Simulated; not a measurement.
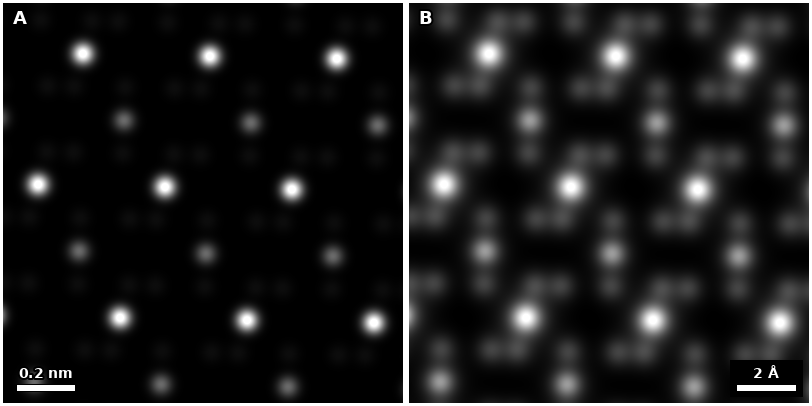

Two simulated images of the same area of CuSnF₆ (R-3, No. 148) along [100], with a probe of 0.61 Å. One is incoherent Z contrast (Z^1.8 per atom), the other the projected potential of neutral atoms blurred by the probe (iDPC-like, thin sample). Brightness is counted from the darkest point of the image. Atomic positions: a calculation's input that goes back to an entry of the Crystallography Open Database (an earlier step may have relaxed or displaced it).

Question: Which panel is which, and how can one tell?

Answer: A is the Z-contrast image and B the potential image. The columns of 1 F per repeat reach about 5 % of the brightest peak (1 Sn) in A but about 26 % in B, mainly since the potential grows much more slowly with atomic number. The F columns show clearly in B alone.

Timing: the r2SCAN single point behind this (8 atoms in its input) was stopped at its time limit after 8.8 min of wall time on one thread of Intel Xeon at 2.7 GHz, with a peak memory of 2.2 GiB. The host was shared with other jobs. The program was a development build.
